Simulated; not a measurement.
## SiO₂: single-point calculation

System: SiO₂ (P4₃2₁2, 12 atoms in the cell).
Method: DFT LDA, scalar-relativistic, plane waves, PAW, no spin polarisation.

The structure derives from an entry of the Crystallography Open Database. Figures and captions count atoms from 1; the log counts them from 0 in places.

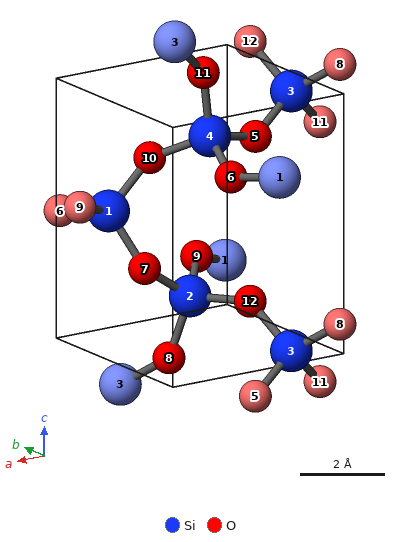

Figure 1. The structure (ball-and-stick view of the cell of the calculation, seen at an oblique angle; neighbours outside the cell are drawn fainter; atoms are numbered from 1 in the order of the input). An atom can appear more than once, as a periodic image. Near neighbours in the periodic cell (some may lie outside the picture): Si has 4 O at 1.62 Å; O has 2 Si at 1.62 Å.

## Input file
```yaml
crystal:
  lattice:
    - [4.9329, 0.0, 0.0]
    - [0.0, 4.9329, 0.0]
    - [0.0, 0.0, 6.4645]
  atoms:
    - { symbol: Si, position: [0.817705, 0.817705, 0.5] }
    - { symbol: Si, position: [0.682295, 0.317705, 0.25] }
    - { symbol: Si, position: [0.182295, 0.182295, 0.0] }
    - { symbol: Si, position: [0.317705, 0.682295, 0.75] }
    - { symbol: O, position: [0.26834, 0.36457, 0.80193] }
    - { symbol: O, position: [0.13543, 0.76834, 0.55193] }
    - { symbol: O, position: [0.73166, 0.63543, 0.30193] }
    - { symbol: O, position: [0.86457, 0.23166, 0.05193] }
    - { symbol: O, position: [0.76834, 0.13543, 0.44807] }
    - { symbol: O, position: [0.63543, 0.73166, 0.69807] }
    - { symbol: O, position: [0.23166, 0.86457, 0.94807] }
    - { symbol: O, position: [0.36457, 0.26834, 0.19807] }
basis:
  ecutwfc: 420
kpoints:
  mp_grid: { grid: [4, 4, 4] }
hamiltonian:
  xc: lda
scf:
  occupations: { method: gaussian, width: 0.1 }
output:
  forces: true
  stress: true
  eigenvalues: true
```

Machine: 4 threads of Intel Xeon (Sapphire Rapids), 32 GiB of memory available, shared host.

Launched with:
```bash
dft run input.yaml --threads 4 --pin off --max-ram 12288MiB --backend cpu --events-out ev --progress --plain --runs-dir out
```

## Log
```
Engine: dft, x86_64-unknown-linux-gnu
Pseudopotentials: kind: paw
Pseudopotential: Si, paw, valence charge 4, recommended cutoff 420 eV (normal), Si.paw
Pseudopotential: O, paw, valence charge 6, recommended cutoff 420 eV (normal), O.paw
Functional definition: SPW92
  exchange = slater_x
  correlation = pw_c
Crystal: 12 atoms, lattice volume = 157.304 Å³
Basis set: ecut = 420 eV, 3097 PW (Γ)
Bands: 44, of which v1, the nominal top of the filled ones, is band 32 counted from 1 (31 counted from 0)
Symmetry: 8 space group operations
Space group: P43212 (ITA 96), of the structure as read, at distance tolerance 5.4e-5 Å
k-points: 18 of 64
Non-local potential: Si, projectors of the file, l = 0: 2, l = 1: 2, l = 2: 2
Non-local potential: O, projectors of the file, l = 0: 2, l = 1: 2, l = 2: 1
PAW form: soft (Blöchl's): semilocal exchange-correlation on the pseudo side does not see the compensation charge
PAW frozen core: Si, regenerated for the run's functional, and the local potential with it (the file was generated under x = pbe(κ = 0.804, μ = 0.2195149727645171), c = pbe(β = 0.06672455060314922))
PAW frozen core: O, regenerated for the run's functional, and the local potential with it (the file was generated under x = pbe(κ = 0.804, μ = 0.2195149727645171), c = pbe(β = 0.06672455060314922))
PAW one-centre angular grid: Si, 110 points (default); XC on 64 Gauss nodes
PAW one-centre angular grid: O, 110 points (default); XC on 64 Gauss nodes
Initial density: superposition of atomic densities (neutral atoms: chi_scale 0, normalization atom), corrected by the library's trained network
Initial wavefunctions: pseudopotential atomic-orbital guess
Functional: x = slater, c = lda
SCF iter   1: F=—  HF=-6890.699600 eV  |F-HF|=—  |Δ(HF+E_count)|=         —  Δρ=1.31e-2  dr2=2.43e-1  ethr=1.77e-3  ⟨swp⟩=7.2  Hψ=4176  notcnv=0  defer=11
preconditioner: auto → Resta (q_TF=auto, 2.349 Å⁻¹)  ε∞=3.1  [insulator: Δε(μ)=5.318 eV  Ē_g=16.352 eV  σ=0.100 eV  W_gap=1.00  n_scr=36 (ndim 8)  ℏωp=23.7 eV  f_vac=0.153  D(μ)=0.00/eV (n_scr^D=0)  ε∞_Penn≈3.1]
SCF iter   2: F=—  HF=-6890.631868 eV  |F-HF|=—  |Δ(HF+E_count)|=   6.77e-2  Δρ=3.53e-3  dr2=6.55e-3  ethr=3.79e-4  ⟨swp⟩=2.0  Hψ=1458  notcnv=0  defer=102
SCF iter   3: F=—  HF=-6890.630143 eV  |F-HF|=—  |Δ(HF+E_count)|=   1.72e-3  Δρ=1.61e-3  dr2=2.36e-3  ethr=1.02e-5  ⟨swp⟩=2.7  Hψ=1165  notcnv=0  defer=48
automatic band count: iteration 3 solves 41 bands in place of 44: the levels show a gap, and the empty bands left out lie too high to hold charge; the band table lists the bands solved (type scf.n_extra_bands for more)
SCF iter   4: F=—  HF=-6890.629483 eV  |F-HF|=—  |Δ(HF+E_count)|=   6.60e-4  Δρ=1.89e-4  dr2=7.13e-5  ethr=3.69e-6  ⟨swp⟩=1.5  Hψ=888  notcnv=0  defer=48
SCF iter   5: F=—  HF=-6890.629492 eV  |F-HF|=—  |Δ(HF+E_count)|=   8.15e-6  Δρ=2.72e-5  dr2=1.23e-6  ethr=1.11e-7  ⟨swp⟩=2.4  Hψ=1117  notcnv=0  defer=48
SCF iter   6: F=-6890.629492 eV  HF=-6890.629492 eV  |F-HF|=3.03e-8  |Δ(HF+E_count)|=   5.90e-7  Δρ=5.40e-6  dr2=5.51e-8  ethr=1.56e-10  ⟨swp⟩=10.9  Hψ=3548  notcnv=0
SCF 1 converged in 6 iterations: F = -6890.629492 eV  dr2 = 5.51e-8
  greatest PAW one-centre occupation: 0.857 electrons in one spin orbital (limit 2), on the O atom at site 10 (counted from 0), in its partial waves of l = 0
```

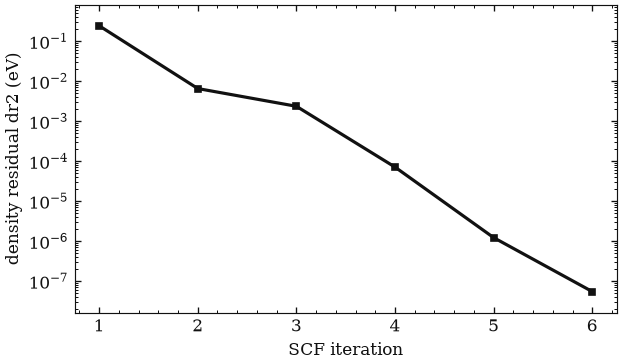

Figure 2. Convergence of the self-consistent field: density residual dr2 against the SCF iteration. The residual falls at every step.

```
SCF converged after 6 iterations
Free energy (F): -6890.629492 eV
Harris-Foulkes:  -6890.629492 eV  (|F-HF|=3.03e-8)
Internal energy: -6890.629492 eV  (E = F + TS)
E sigma→0 (E₀):  -6890.629492 eV
Fermi energy:    4.630273 eV
--- Per-component energies (eV) ---
  E_band       = -317.847930
  E_kinetic    = 1598.204700
  E_local      = -4085.016314  (includes V_loc(G=0)·N_el)
  E_nonlocal   = 501.010505
  E_hartree    = 1461.904703
  E_xc         = -802.522707
  E_vxc        = -939.108094  (∫ρ·V_xc dr)
  E_paw        = -3131.031711  (= ΣΔE_a)
  E_vpaw       = -316.768884  (= ΣTr[D̂ρ^β])
  E_aug_tail   = 0.021183  (compensation charges beyond the density's cutoff)
  E_ewald      = -2434.312545
  E_core_change = 1.112695  (= ΣΔE_core)
  E_smearing   = -0.000000  (= −TS)
  E_closure    = 0.000000  (closes the sum)
  Σ components = -6890.629492   (vs F -6890.629492, Δ=0.00e0)
--- Forces (eV/Å), atoms counted from 1 ---
  atom   1  Si    -0.01975967    -0.01975967     0.00000000
  atom   2  Si     0.01975967    -0.01975967     0.00000000
  atom   3  Si     0.01975967     0.01975967    -0.00000000
  atom   4  Si    -0.01975967     0.01975967    -0.00000000
  atom   5  O     -0.00401600     0.22139777     0.14303222
  atom   6  O     -0.22139777    -0.00401600     0.14303222
  atom   7  O      0.00401600    -0.22139777     0.14303222
  atom   8  O      0.22139777     0.00401600     0.14303222
  atom   9  O     -0.00401600    -0.22139777    -0.14303222
  atom  10  O     -0.22139777     0.00401600    -0.14303222
  atom  11  O      0.00401600     0.22139777    -0.14303222
  atom  12  O      0.22139777    -0.00401600    -0.14303222
  max |Σ_I F_I| component: 3.82e-17 eV/Å
--- Stress (GPa, compression-positive) ---
       -4.204811       0.000000       0.000000
        0.000000      -4.204811       0.000000
        0.000000       0.000000      -0.762276
  P = ⅓ Tr σ = -3.0573 GPa (-30.573 kbar)
--- Band table (eV; the first three rows and the last of 18) ---
  k-point 0: bands = ["-17.3783", "-16.3669", "-16.3669", "-15.1672", "-15.1634", "-15.1634", "-15.1484", "-15.1313", "-7.4077", "-5.3005", "-5.3005", "-3.9020", "-3.7906", "-3.7906", "-3.2462", "-3.0707", "-1.2333", "-1.2071", "-1.2071", "-0.5694", "-0.3833", "0.0586", "0.2226", "0.2226", "0.2250", "0.3368", "0.5532", "0.5532", "1.0470", "1.4210", "1.4210", "1.8926", "7.3679", "10.4031", "10.4031", "11.0248", "11.2514", "11.2514", "12.2974", "12.4018", "12.8663"]
  k-point 1: bands = ["-17.3050", "-16.7683", "-15.9368", "-15.2440", "-15.1648", "-15.1625", "-15.1598", "-15.1522", "-7.2261", "-6.0439", "-4.6450", "-3.9736", "-3.7963", "-3.6355", "-3.3807", "-3.1602", "-1.1419", "-1.1286", "-1.0959", "-0.5554", "-0.3263", "0.0125", "0.0720", "0.1324", "0.2225", "0.3187", "0.4011", "0.9622", "1.0744", "1.1509", "1.4058", "1.7733", "7.7779", "9.8551", "10.6356", "11.0083", "11.1554", "11.7105", "11.8928", "12.7288", "12.8820"]
  k-point 2: bands = ["-17.0934", "-17.0934", "-15.5373", "-15.5373", "-15.1600", "-15.1600", "-15.1596", "-15.1596", "-6.7320", "-6.7320", "-4.2006", "-4.2006", "-3.6323", "-3.6323", "-3.3910", "-3.3910", "-1.0570", "-1.0570", "-0.7553", "-0.7553", "-0.2324", "-0.2324", "0.1351", "0.1351", "0.1545", "0.1545", "0.7205", "0.7205", "1.1629", "1.1629", "1.4724", "1.4724", "8.7738", "8.7738", "10.8006", "10.8006", "11.7367", "11.7368", "12.2609", "12.2609", "12.5764"]
  k-point 17: bands = ["-16.3626", "-16.3626", "-16.3626", "-16.3626", "-15.2126", "-15.2126", "-15.2126", "-15.2126", "-5.4240", "-5.4240", "-5.4240", "-5.4240", "-3.0406", "-3.0406", "-3.0406", "-3.0406", "-1.2468", "-1.2468", "-1.2468", "-1.2468", "-0.4533", "-0.4533", "-0.4533", "-0.4533", "0.5160", "0.5160", "0.5160", "0.5160", "1.3866", "1.3866", "1.3866", "1.3866", "10.6977", "10.6977", "10.6977", "10.6977", "11.4086", "11.4086", "11.4086", "11.4086", "12.2307"]
```

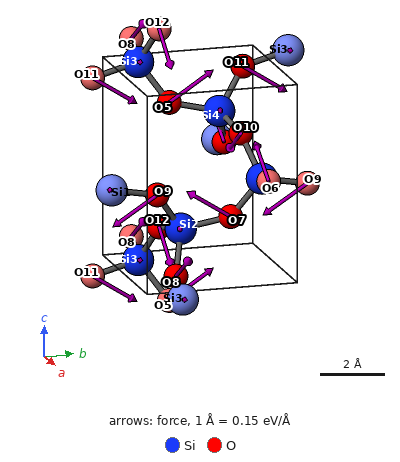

Figure 3. Forces on the atoms as pink arrows (ball-and-stick view of the cell of the calculation, seen slightly off an axis; neighbours outside the cell are drawn fainter; atoms are numbered from 1 in the order of the input). The largest act on all 8 O atoms (0.26 eV/Å). The geometry is not a stationary point of this energy.

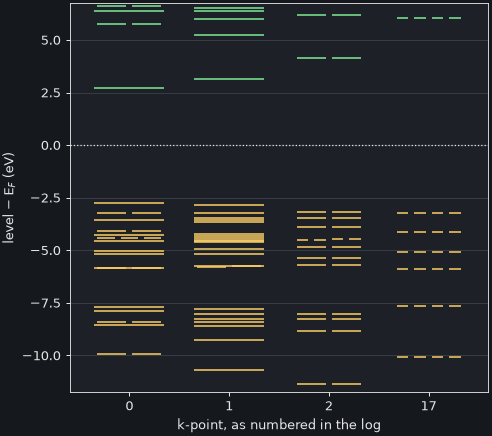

Figure 4. Kohn–Sham levels near the Fermi level (dotted) at the few k-points that the log prints; levels within 0.02 eV of each other stand side by side. Among these points the highest filled and lowest empty levels are 5.48 eV apart, which is the gap on the mesh.

## Summary

```tsv
quantity	value
outcome	converged
space group (tolerance 0.01 Å)	P4₃2₁2 (96)
electrons treated	64
free energy	−6890.6295 eV
Fermi energy	4.630 eV
gap on the k-point mesh	5.48 eV
pressure	−3.06 GPa
largest force (length of the vector)	0.264 eV/Å
wall time	3 s (CPU time 10 s)
peak memory	0.5 GiB
```
